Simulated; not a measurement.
# CaO (Fm-3m): Si_Ca, q = −1

Aim: the structure, spin and electronic states of Si_Ca in CaO (Fm-3m) with charge −1. The model is a cell of 54 host atoms with 1 Ca taken out and 1 Si put in.

Calculated with an electronic-structure code; plane-wave PAW DFT, r2SCAN; relaxation and single points of a defect supercell at fixed charge in a uniform background.

**1. Set-up**

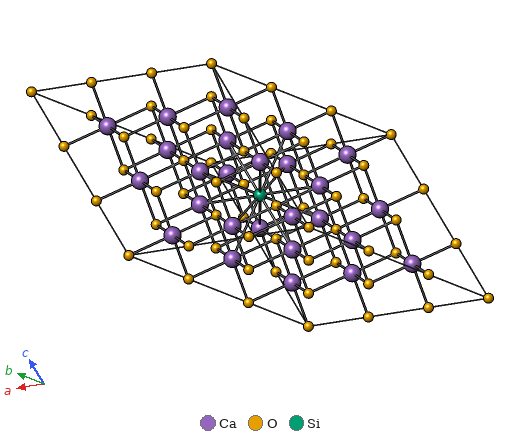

The cell as given, from a free direction (calcium purple, oxygen orange, silicon teal). Bonds to atoms that aren't drawn are left out. Some periodic images of atoms are drawn too.

The cell holds 54 atoms: 26 Ca, 27 O and 1 Si. Cell: a = 10.173 Å, b = 10.173 Å, c = 10.173 Å, α = 60.0°, β = 60.0°, γ = 60.0°. It derives from CaO (space group Fm-3m). Nearest the centre at fractional (0.667, 0.667, 0.333): Si51 at 0.00 Å, O28 at 2.40 Å, O44 at 2.40 Å, O32 at 2.40 Å, O34 at 2.40 Å, O46 at 2.40 Å, O50 at 2.40 Å, Ca21 at 3.39 Å. The cell carries charge −1.

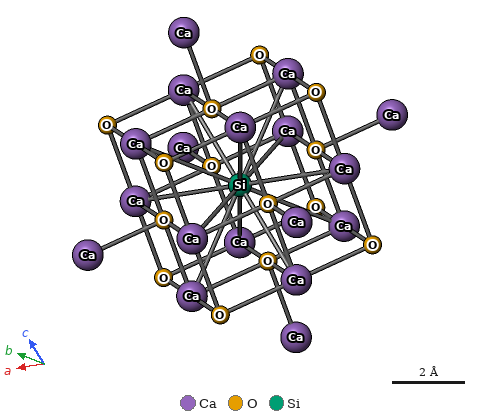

The atoms within 5 Å of the centre.

The host's dielectric constants go in as inputs: 3.85 for the electrons alone, 16.67 with the ions, computed on the host (DFPT, PBEsol, on the r2SCAN cell), and a cell off the functional's own equilibrium shifts the ionic part.

The cell's shortest repeat is 10.2 Å.

The total moment is held at 1 μB.

**2. Relaxing the atoms, r2SCAN**

Random displacements of about 0.05 Å break the site symmetry at the start, so that the relaxation can reach a distorted minimum if there is one. Forces are taken at one point at (¼, ¼, ¼). The cell holds 1 electron more than the neutral one, with a uniform background that keeps it neutral on the whole. The electron count is odd, so at least one spin is unpaired; this run locks the moment at 1 μB.

Contents of qm1_M1.relax/input.yaml:

```yaml
crystal:
  lattice:
    - [0.0, 7.19307716, 7.19307716]
    - [7.19307716, 0.0, 7.19307716]
    - [7.19307716, 7.19307716, 0.0]
  atoms:
    - { symbol: Ca, position: [0.0, 0.0, 0.0] }
    - { symbol: O, position: [0.16666667, 0.16666667, 0.16666667] }
    - { symbol: Ca, position: [0.0, 0.0, 0.33333333] }
    - { symbol: O, position: [0.16666667, 0.16666667, 0.5] }
    - { symbol: Ca, position: [0.0, 0.0, 0.66666667] }
    - { symbol: O, position: [0.16666667, 0.16666667, 0.83333333] }
    - { symbol: Ca, position: [0.0, 0.33333333, 0.0] }
    - { symbol: O, position: [0.16666667, 0.5, 0.16666667] }
    - { symbol: Ca, position: [0.0, 0.33333333, 0.33333333] }
    - { symbol: O, position: [0.16666667, 0.5, 0.5] }
    - { symbol: Ca, position: [0.0, 0.33333333, 0.66666667] }
    - { symbol: O, position: [0.16666667, 0.5, 0.83333333] }
    - { symbol: Ca, position: [0.0, 0.66666667, 0.0] }
    - { symbol: O, position: [0.16666667, 0.83333333, 0.16666667] }
    - { symbol: Ca, position: [0.0, 0.66666667, 0.33333333] }
    - { symbol: O, position: [0.16666667, 0.83333333, 0.5] }
    - { symbol: Ca, position: [0.0, 0.66666667, 0.66666667] }
    - { symbol: O, position: [0.16666667, 0.83333333, 0.83333333] }
    - { symbol: Ca, position: [0.33333333, 0.0, 0.0] }
    - { symbol: O, position: [0.5, 0.16666667, 0.16666667] }
    - { symbol: Ca, position: [0.33333333, 0.0, 0.33333333] }
    - { symbol: O, position: [0.5, 0.16666667, 0.5] }
    - { symbol: Ca, position: [0.33333333, 0.0, 0.66666667] }
    - { symbol: O, position: [0.5, 0.16666667, 0.83333333] }
    - { symbol: Ca, position: [0.33333333, 0.33333333, 0.0] }
    - { symbol: O, position: [0.5, 0.5, 0.16666667] }
    - { symbol: Ca, position: [0.33333333, 0.33333333, 0.33333333] }
    - { symbol: O, position: [0.5, 0.5, 0.5] }
    - { symbol: Ca, position: [0.33333333, 0.33333333, 0.66666667] }
    - { symbol: O, position: [0.5, 0.5, 0.83333333] }
    - { symbol: Ca, position: [0.33333333, 0.66666667, 0.0] }
    - { symbol: O, position: [0.5, 0.83333333, 0.16666667] }
    - { symbol: Ca, position: [0.33333333, 0.66666667, 0.33333333] }
    - { symbol: O, position: [0.5, 0.83333333, 0.5] }
    - { symbol: Ca, position: [0.33333333, 0.66666667, 0.66666667] }
    - { symbol: O, position: [0.5, 0.83333333, 0.83333333] }
    - { symbol: Ca, position: [0.66666667, 0.0, 0.0] }
    - { symbol: O, position: [0.83333333, 0.16666667, 0.16666667] }
    - { symbol: Ca, position: [0.66666667, 0.0, 0.33333333] }
    - { symbol: O, position: [0.83333333, 0.16666667, 0.5] }
    - { symbol: Ca, position: [0.66666667, 0.0, 0.66666667] }
    - { symbol: O, position: [0.83333333, 0.16666667, 0.83333333] }
    - { symbol: Ca, position: [0.66666667, 0.33333333, 0.0] }
    - { symbol: O, position: [0.83333333, 0.5, 0.16666667] }
    - { symbol: Ca, position: [0.66666667, 0.33333333, 0.33333333] }
    - { symbol: O, position: [0.83333333, 0.5, 0.5] }
    - { symbol: Ca, position: [0.66666667, 0.33333333, 0.66666667] }
    - { symbol: O, position: [0.83333333, 0.5, 0.83333333] }
    - { symbol: Ca, position: [0.66666667, 0.66666667, 0.0] }
    - { symbol: O, position: [0.83333333, 0.83333333, 0.16666667] }
    - { symbol: Si, position: [0.66666667, 0.66666667, 0.33333333] }
    - { symbol: O, position: [0.83333333, 0.83333333, 0.5] }
    - { symbol: Ca, position: [0.66666667, 0.66666667, 0.66666667] }
    - { symbol: O, position: [0.83333333, 0.83333333, 0.83333333] }
  host:
    repeats: [3, 3, 3]
    atoms:
      - { symbol: Ca, position: [0.0, 0.0, 0.0] }
      - { symbol: O, position: [0.5, 0.5, 0.5] }
total_charge: -1
basis:
  ecutwfc: 500
  xc_grid: 2
hamiltonian:
  xc: r2scan
  pseudopotentials: { kind: paw, paw: { folder: soft_1 } }
kpoints:
  mp_grid: { grid: [1, 1, 1], shift: [0.25, 0.25, 0.25] }
magnetization:
  spin_polarized: true
  initial_magnetization: 1
  spin_locking: { lock_magnetization: hard }
scf:
  occupations: { method: fixed }
  max_iter: 100
output:
  forces: true
  charged_corrections:
    epsilon: 3.85
    static_epsilon: 16.67
    defect_position: [0.666667, 0.666667, 0.333333]
relax:
  f_tol: 0.02
  max_steps: 80
  random_displacement: { amplitude: 0.05, seed: 3763 }
checkpoint:
  write: "../qm1_M1.relax.run"
  compress: false
  write_wavefunctions: true
  write_every: 100000
```

Started as:

```console
$ dft run input.yaml --threads 4 --pin off --max-ram 15073MiB --backend cpu --events-out ev --progress --plain --runs-dir out
```

Numbers of over 12 decimals in the logs are rounded to 6 here.

The program printed:

```text
[... repeated set-up lines and file paths are left out, and long positions are rounded to six places ...]
Warning: This run holds its total moment fixed (magnetization.spin_locking.lock_magnetization: hard) and mixes its density by anderson or broyden (scf.mixing.algorithm, typed or taken by auto). [...]
Engine: dft, aarch64-unknown-linux-gnu
Pseudopotentials: kind: paw
Pseudopotential: Ca, paw, valence charge 10, recommended cutoff 500 eV (meta_gga), soft_1/Ca.paw
Pseudopotential: O, paw, valence charge 6, recommended cutoff 500 eV (meta_gga), soft_1/O.paw
Pseudopotential: Si, paw, valence charge 4, recommended cutoff 500 eV (meta_gga), soft_1/Si.paw
Functional definition: r2SCAN
  parameter k0 = 0.174
  parameter k1 = 0.065
  parameter a1 = 4.9479
  exchange = r2scan_x(k0 = k0, k1 = k1, a1 = a1)
  correlation = r2scan_c
Crystal: 54 atoms, lattice volume = 744.345 Å³
Basis set: ecut = 500 eV, 18883 PW (Γ), exchange–correlation on 150×150×150 points (8 copies of the dense FFT grid, shifted against one another)
Bands: 268, of which v1, the nominal top of the filled ones, is band 214 counted from 1 (213 counted from 0)
Symmetry: 1 space group operations
k-points: 1
Non-local potential: Ca, projectors of the file, l = 0: 3, l = 1: 2, l = 2: 2
Non-local potential: O, projectors of the file, l = 0: 2, l = 1: 2, l = 2: 1
Non-local potential: Si, projectors of the file, l = 0: 2, l = 1: 2, l = 2: 1
PAW form: soft (Blöchl's): semilocal exchange-correlation on the pseudo side does not see the compensation charge
PAW frozen core: Ca, regenerated for the run's functional (the file was generated under x = pbe(κ = 0.804, μ = 0.219515), c = pbe(β = 0.066725))
PAW frozen core: O, regenerated for the run's functional (the file was generated under x = pbe(κ = 0.804, μ = 0.219515), c = pbe(β = 0.066725))
PAW frozen core: Si, regenerated for the run's functional (the file was generated under x = pbe(κ = 0.804, μ = 0.219515), c = pbe(β = 0.066725))
PAW one-centre angular grid: Ca, 302 points (default); XC on 160 Gauss nodes
PAW one-centre angular grid: O, 302 points (default); XC on 160 Gauss nodes
PAW one-centre angular grid: Si, 302 points (default); XC on 160 Gauss nodes
Initial density: superposition of atomic densities (chi_scale 0.1, normalization cell, long waves kept (reshape's long-wave potential 0.28 eV rms))
Starting moments: Σ|m| = 1 μB on 54 of 54 sites
Initial wavefunctions: pseudopotential atomic-orbital guess
Functional: x = r2scan, c = r2scan; τ floored in thin density (d = 2e-4 eV/Å³)
SCF iter   1: F=—  HF=-63449.406043 eV  |F-HF|=—  |Δ(HF+E_count)|=         —  Δρ=4.89e-2 (↑4.89e-2 ↓4.80e-2)  dr2=9.77e1  dr2_τ=4.03e-1  dr2_m=1.03e-2  M=1.000 μB ∫|m|=1.012 μB  β_m=1.20  ethr=3.10e-3  ⟨swp⟩=13.0  Hψ=3476  notcnv=0  defer=102
preconditioner: auto → Resta (q_TF=auto, 2.487 Å⁻¹)  ε∞=3.1  [insulator: Δε(μ)=0.015 eV  Ē_g=18.041 eV  n_scr=180 (ndim 8)  ℏωp=26.4 eV  f_vac=0.000  ε∞_Penn≈3.1]
spin=Collinear: Resta preconditioning applied to the charge; magnetization (m = ρ↑ − ρ↓) channel mixes plain (no charge-response kernel on spin).
SCF iter   2: F=—  HF=-63438.564652 eV  |F-HF|=—  |Δ(HF+E_count)|=    1.08e1  Δρ=1.85e-2 (↑1.85e-2 ↓1.85e-2)  dr2=1.25e1  dr2_τ=2.99e-1  dr2_m=1.07e-3  M=1.000 μB ∫|m|=1.057 μB  β_m=1.20  ethr=3.10e-3  ⟨swp⟩=5.0  Hψ=1262  notcnv=0  defer=103  κ⁻¹=1.0e0(r=1)
SCF iter   3: F=—  HF=-63437.785473 eV  |F-HF|=—  |Δ(HF+E_count)|=   7.79e-1  Δρ=1.20e-2 (↑1.20e-2 ↓1.20e-2)  dr2=5.35e0  dr2_τ=5.52e-2  dr2_m=1.95e-4  M=1.000 μB ∫|m|=1.076 μB  β_m=1.20  ethr=2.92e-3  ⟨swp⟩=2.0  Hψ=586  notcnv=0  defer=100  κ⁻¹=2.7e-2(r=2)
SCF iter   4: F=—  HF=-63438.722055 eV  |F-HF|=—  |Δ(HF+E_count)|=   9.37e-1  Δρ=5.62e-3 (↑5.59e-3 ↓5.62e-3)  dr2=9.17e-1  dr2_τ=1.13e-2  dr2_m=3.17e-4  M=1.000 μB ∫|m|=1.112 μB  β_m=1.20  ethr=1.25e-3  ⟨swp⟩=4.5  Hψ=1053  notcnv=0  defer=105  κ⁻¹=5.3e-3(r=3)
SCF iter   5: F=—  HF=-63438.989686 eV  |F-HF|=—  |Δ(HF+E_count)|=   2.68e-1  Δρ=2.95e-3 (↑2.95e-3 ↓2.89e-3)  dr2=1.93e-1  dr2_τ=4.13e-3  dr2_m=2.26e-4  M=1.000 μB ∫|m|=1.122 μB  β_m=1.20  ethr=2.15e-4  ⟨swp⟩=4.5  Hψ=899  notcnv=0  defer=104  κ⁻¹=1.2e-3(r=4)
SCF iter   6: F=—  HF=-63439.028149 eV  |F-HF|=—  |Δ(HF+E_count)|=   3.85e-2  Δρ=1.65e-3 (↑1.65e-3 ↓1.63e-3)  dr2=6.11e-2  dr2_τ=1.09e-3  dr2_m=9.41e-5  M=1.000 μB ∫|m|=1.120 μB  β_m=1.20  ethr=4.51e-5  ⟨swp⟩=2.5  Hψ=594  notcnv=0  defer=105  κ⁻¹=2.5e-4(r=5)
SCF iter   7: F=—  HF=-63439.043496 eV  |F-HF|=—  |Δ(HF+E_count)|=   1.53e-2  Δρ=4.75e-4 (↑4.75e-4 ↓4.69e-4)  dr2=6.67e-3  dr2_τ=6.76e-5  dr2_m=5.45e-5  M=1.000 μB ∫|m|=1.124 μB  β_m=1.20  ethr=1.43e-5  ⟨swp⟩=4.5  Hψ=621  notcnv=0  defer=105  κ⁻¹=1.8e-5(r=6)
SCF iter   8: F=—  HF=-63439.046787 eV  |F-HF|=—  |Δ(HF+E_count)|=   3.29e-3  Δρ=3.23e-4 (↑3.23e-4 ↓2.92e-4)  dr2=2.92e-3  dr2_τ=2.86e-5  dr2_m=2.09e-5  M=1.000 μB ∫|m|=1.123 μB  β_m=1.20  ethr=1.56e-6  ⟨swp⟩=2.5  Hψ=706  notcnv=0  defer=105  κ⁻¹=1.0e-5(r=7)
SCF iter   9: F=—  HF=-63439.047602 eV  |F-HF|=—  |Δ(HF+E_count)|=   8.15e-4  Δρ=1.24e-4 (↑1.08e-4 ↓1.24e-4)  dr2=4.20e-4  dr2_τ=4.54e-6  dr2_m=6.96e-6  M=1.000 μB ∫|m|=1.123 μB  β_m=1.20  ethr=6.83e-7  ⟨swp⟩=2.0  Hψ=873  notcnv=0  defer=105  κ⁻¹=2.9e-6(r=8)
SCF iter  10: F=—  HF=-63439.047716 eV  |F-HF|=—  |Δ(HF+E_count)|=   1.14e-4  Δρ=6.28e-5 (↑6.28e-5 ↓6.13e-5)  dr2=1.09e-4  dr2_τ=1.22e-6  dr2_m=1.60e-6  M=1.000 μB ∫|m|=1.122 μB  β_m=1.20  ethr=9.84e-8  ⟨swp⟩=2.5  Hψ=608  notcnv=0  defer=105  κ⁻¹=1.3e-5(r=8)
SCF iter  11: F=—  HF=-63439.047740 eV  |F-HF|=—  |Δ(HF+E_count)|=   2.43e-5  Δρ=3.83e-5 (↑3.83e-5 ↓3.54e-5)  dr2=4.27e-5  dr2_τ=3.25e-7  dr2_m=1.69e-7  M=1.000 μB ∫|m|=1.122 μB  β_m=1.20  ethr=2.55e-8  ⟨swp⟩=3.0  Hψ=953  notcnv=0  defer=105  κ⁻¹=2.6e-6(r=8)
SCF iter  12: F=—  HF=-63439.047749 eV  |F-HF|=—  |Δ(HF+E_count)|=   8.75e-6  Δρ=2.33e-5 (↑2.33e-5 ↓2.04e-5)  dr2=1.63e-5  dr2_τ=1.11e-7  dr2_m=2.79e-7  M=1.000 μB ∫|m|=1.122 μB  β_m=1.20  ethr=1.00e-8  ⟨swp⟩=2.0  Hψ=738  notcnv=0  defer=105  κ⁻¹=7.4e-6(r=8)
SCF iter  13: F=—  HF=-63439.047755 eV  |F-HF|=—  |Δ(HF+E_count)|=   5.84e-6  Δρ=1.77e-5 (↑1.77e-5 ↓1.15e-5)  dr2=6.87e-6  dr2_τ=5.64e-8  dr2_m=1.92e-7  M=1.000 μB ∫|m|=1.122 μB  β_m=1.20  ethr=2.34e-9  ⟨swp⟩=4.5  Hψ=1401  notcnv=0  κ⁻¹=1.0e-5(r=8)
SCF iter  14: F=—  HF=-63439.047756 eV  |F-HF|=—  |Δ(HF+E_count)|=   1.36e-6  Δρ=1.53e-5 (↑1.53e-5 ↓1.10e-5)  dr2=5.40e-6  dr2_τ=4.55e-8  dr2_m=8.49e-8  M=1.000 μB ∫|m|=1.122 μB  β_m=1.20  ethr=1.61e-9  ⟨swp⟩=3.5  Hψ=1346  notcnv=0  κ⁻¹=5.5e-6(r=8)
[...]
relax step  15: F+E_penalty+E_count = -63440.69390333 eV  Δ(F+E_penalty+E_count) = -1.206e-5 eV  max|allowed force component| = 4.528e-2 eV/Å  Δτ_max = 0.0000 Å  (7 SCF iters, accepted)
relax step  16: F+E_penalty+E_count = -63440.69458179 eV  Δ(F+E_penalty+E_count) = -6.785e-4 eV  max|allowed force component| = 2.333e-2 eV/Å  Δτ_max = 0.0104 Å  (7 SCF iters, accepted)
SCF iter   1: F=—  HF=-63440.693025 eV  |F-HF|=—  |Δ(HF+E_count)|=         —  Δρ=7.06e-5 (↑7.06e-5 ↓7.01e-5)  dr2=1.45e-4  dr2_τ=3.38e-4  dr2_m=2.02e-7  M=1.000 μB ∫|m|=1.123 μB  β_m=1.20  ethr=2.34e-7  ⟨swp⟩=5.0  Hψ=1298  notcnv=0  defer=104
SCF iter   2: F=—  HF=-63440.693390 eV  |F-HF|=—  |Δ(HF+E_count)|=   3.64e-4  Δρ=4.29e-5 (↑4.28e-5 ↓4.29e-5)  dr2=5.35e-5  dr2_τ=9.72e-7  dr2_m=1.15e-8  M=1.000 μB ∫|m|=1.123 μB  β_m=1.20  ethr=3.39e-8  ⟨swp⟩=2.0  Hψ=999  notcnv=0  defer=104  κ⁻¹=1.0e0(r=1)
SCF iter   3: F=—  HF=-63440.694810 eV  |F-HF|=—  |Δ(HF+E_count)|=   1.42e-3  Δρ=2.40e-5 (↑2.40e-5 ↓2.39e-5)  dr2=1.46e-5  dr2_τ=2.61e-7  dr2_m=2.14e-9  M=1.000 μB ∫|m|=1.123 μB  β_m=1.20  ethr=1.25e-8  ⟨swp⟩=2.0  Hψ=743  notcnv=0  defer=94  κ⁻¹=3.6e-2(r=2)
SCF iter   4: F=—  HF=-63440.694809 eV  |F-HF|=—  |Δ(HF+E_count)|=   9.49e-7  Δρ=9.25e-6 (↑9.19e-6 ↓9.25e-6)  dr2=1.56e-6  dr2_τ=4.50e-8  dr2_m=6.70e-10  M=1.000 μB ∫|m|=1.123 μB  β_m=1.20  ethr=3.43e-9  ⟨swp⟩=2.0  Hψ=817  notcnv=0  defer=94  κ⁻¹=1.8e-3(r=3)
SCF iter   5: F=—  HF=-63440.694809 eV  |F-HF|=—  |Δ(HF+E_count)|=   1.69e-7  Δρ=3.99e-6 (↑3.99e-6 ↓3.99e-6)  dr2=2.98e-7  dr2_τ=8.47e-9  dr2_m=2.97e-10  M=1.000 μB ∫|m|=1.123 μB  β_m=1.20  ethr=3.65e-10  ⟨swp⟩=2.0  Hψ=661  notcnv=0  defer=94  κ⁻¹=1.9e-4(r=4)
SCF iter   6: F=-63440.694809 eV  HF=-63440.694809 eV  |F-HF|=6.01e-9  |Δ(HF+E_count)|=   1.46e-8  Δρ=1.08e-6 (↑1.03e-6 ↓1.08e-6)  dr2=2.49e-8  dr2_τ=7.80e-10  dr2_m=4.25e-10  M=1.000 μB ∫|m|=1.123 μB  ethr=2.34e-11  ⟨swp⟩=3.0  Hψ=1398  notcnv=0
SCF 17 converged in 6 iterations: F = -63440.694809 eV  dr2 = 2.49e-8
relax step  17: F+E_penalty+E_count = -63440.69480923 eV  Δ(F+E_penalty+E_count) = -2.274e-4 eV  max|allowed force component| = 2.245e-3 eV/Å  Δτ_max = 0.0020 Å  (6 SCF iters, accepted)
NSCF: frozen V_eff on 1 k-points
the band table was solved once a step of the walk had ended and its energy, with any forces and stress, was formed, with the checks that follow a solve (2435 applications of the Hamiltonian). They found nothing against the state; [...]
iter 1 solved again at ethr=5.84e-12 eV; its pass at ethr=3.10e-3 eV (dr2=2.49e-8 eV) is discarded
SCF iter   1: F=—  HF=-63440.694809 eV  |F-HF|=—  |Δ(HF+E_count)|=         —  Δρ=1.08e-6 (↑1.03e-6 ↓1.08e-6)  dr2=2.49e-8  dr2_τ=7.80e-10  dr2_m=4.24e-10  M=1.000 μB ∫|m|=1.123 μB  β_m=1.20  ethr=5.84e-12  ⟨swp⟩=1.0  Hψ=1494  notcnv=0
SCF iter   2: F=-63440.694809 eV  HF=-63440.694809 eV  |F-HF|=5.10e-9  |Δ(HF+E_count)|=   4.47e-9  Δρ=7.72e-7 (↑7.72e-7 ↓7.67e-7)  dr2=1.41e-8  dr2_τ=3.28e-10  dr2_m=2.09e-11  M=1.000 μB ∫|m|=1.123 μB  ethr=5.84e-12  ⟨swp⟩=2.0  Hψ=971  notcnv=0
SCF 18 converged in 2 iterations: F = -63440.694809 eV  dr2 = 1.41e-8
NSCF: frozen V_eff on 1 k-points
the band table was solved once a step of the walk had ended and its energy, with any forces and stress, was formed, with the checks that follow a solve (1748 applications of the Hamiltonian). They found nothing against the state; [...]
SCF converged after 2 iterations
Stability not checked: this state was not tested for a lower state beside it, because the mixer in use, unlike msr1, does not test its closes by its own steps (another_mixer; see scf.mixing.algorithm and scf.lower_state_search)
Magnetization: 1.0000 μB (214.0000 up, 213.0000 down)
Absolute magnetization: 1.1247 μB (∫|ρ↑−ρ↓|, with the PAW one-centre terms)
Spin contamination: 0.0004 ħ² per cell (⟨S²⟩ above its minimum at these occupations)
Per-site moments (μB) at R_I (Å): [(0.00965083, 0.898851), (-0.00105229, 0.989303), (0.018459, 0.988275), [... 51 left out ...]
Free energy (F): -63440.694809 eV
Harris-Foulkes:  -63440.694809 eV  (|F-HF|=5.10e-9)
Internal energy: -63440.694809 eV  (E = F + TS)
E sigma→0 (E₀):  -63440.694809 eV
Fermi energy:    11.988146 (↑ 11.988146, ↓ 9.950447) eV
--- Per-component energies (eV) ---
  E_band       = -2963.787914
  E_kinetic    = 11331.914381
  E_local      = -23957.545657  (includes V_loc(G=0)·N_el)
  E_nonlocal   = 3750.144611
  E_hartree    = 8026.271833
  E_xc         = -5338.693034
  E_vxc        = -7579.839487  (∫ρ·V_xc dr)
  E_paw        = -27615.402719  (= ΣΔE_a)
  E_vpaw       = -3026.010355  (= ΣTr[D̂ρ^β])
  E_aug_tail   = 0.007225  (compensation charges beyond the density's cutoff)
  E_vtau       = 464.997922  (kinetic-family band-sum trace: ∫τ·v_τ [+ j·A + Jᵃ·Aᵃ] dr)
  E_ewald      = -29630.715302
  E_core_change = -6.676147  (= ΣΔE_core)
  E_smearing   = -0.000000  (= −TS)
  E_closure    = 0.000000  (closes the sum)
  E_deformation_potential = -19.074041  (in the stress; not in F)
  Σ components = -63440.694809   (vs F -63440.694809, Δ=0.00e0)
--- Forces (eV/Å), atoms counted from 1 ---
  atom   1  Ca     0.00053209     0.00046468    -0.00083735
  atom   2  O     -0.00067170    -0.00049300    -0.00024355
  [... 25 atoms left out ...]
  atom  28  O      0.00013851     0.00033259    -0.00191181
  [... 3 atoms left out ...]
  atom  32  O      0.00060190    -0.00173354     0.00033649
  atom  33  Ca    -0.00037723    -0.00053339    -0.00059587
  atom  34  O      0.00201798     0.00047253     0.00066559
  atom  35  Ca    -0.00039444    -0.00091754    -0.00077221
  [... 8 atoms left out ...]
  atom  44  O     -0.00192290     0.00058845     0.00016305
  atom  45  Ca    -0.00021715    -0.00021416    -0.00071330
  atom  46  O      0.00048678     0.00214131     0.00048204
  [... 3 atoms left out ...]
  atom  50  O      0.00033956     0.00051494     0.00208097
  atom  51  Si     0.00060546     0.00029643     0.00071607
  [... 3 atoms left out ...]
  max |Σ_I F_I| component: 8.67e-3 eV/Å
--- Charged-cell corrections in eV (Makov–Payne, q = -1.000 e, ε = 16.670) ---
  F (periodic)     = -63440.694809  (uncorrected; the corrections below are reported, never added to it)
  E_corr1          = +0.137647  (monopole, q²α_M/2εL)
  F Makov-Payne    = -63440.557162  (F + E_corr1; no measured alignment; for a localised charge, not one spread in a band: unchecked)
  no potential alignment in this run, which stands beside a crystal: run the host's input off dft write-host-input, and read the two finished runs by dft place-levels (neither reads a slab, a wire or a sheet, whose cell leaves a vacuum)
--- Band table (eV) ---
  k-point 0 ↑: bands = ["-31.9516", "-31.9217", "-31.9213", "-31.7365", [... 260 left out ...] "15.6466", "15.6904", "15.7310", "15.7659"]
  k-point 0 ↓: bands = ["-31.9293", "-31.8994", "-31.8990", "-31.7146", [... 260 left out ...] "15.6794", "15.7215", "15.7761", "15.7994"]
--- Relaxed structure (17 steps of the walk, 14 accepted, 0 SCFs on fresh bases) ---
  F+E_penalty+E_count = -63440.69480923 eV   max|allowed force component| = 2.245e-3 eV/Å
  atoms:
    - { symbol: Ca, position: [0.006022, 0.006055, -0.004283] }
    - { symbol: O, position: [0.166795, 0.166842, 0.168737] }
    [... 25 atoms left out ...]
    - { symbol: O, position: [0.520656, 0.520697, 0.462214] }
    [... 3 atoms left out ...]
    - { symbol: O, position: [0.520655, 0.796614, 0.186276] }
    - { symbol: Ca, position: [0.324950, 0.664945, 0.330550] }
    - { symbol: O, position: [0.476594, 0.854634, 0.520213] }
    - { symbol: Ca, position: [0.335072, 0.675876, 0.662019] }
    [... 8 atoms left out ...]
    - { symbol: O, position: [0.796579, 0.520691, 0.186277] }
    - { symbol: Ca, position: [0.664908, 0.324988, 0.330551] }
    - { symbol: O, position: [0.854596, 0.476631, 0.520215] }
    [... 3 atoms left out ...]
    - { symbol: O, position: [0.854587, 0.854636, 0.142206] }
    - { symbol: Si, position: [0.646437, 0.646471, 0.312061] }
    [... 3 atoms left out ...]
```

Run time: 9.8 min. Hardware: 4 threads of Arm Neoverse V2, shared host; peak memory 3.2 GiB.

(Continued in part 2 of 2.)

[Logs are printed without paths, hosts, clocks, repeated set-up lines and the standing remarks that a program may print on its own settings, such as how far it seeks lower states.]

[Hosts, paths, dates, database ids (printed as entryN), source tags and the programs' standing remarks are cut or masked in the printed files.]

[A defect's name tells the site on which it was built; relaxed atoms can leave that site.]

[For some hosts the program warned that the k-mesh of the response run may be too coarse for force constants and the static dielectric constant; such warnings are not shown here.]
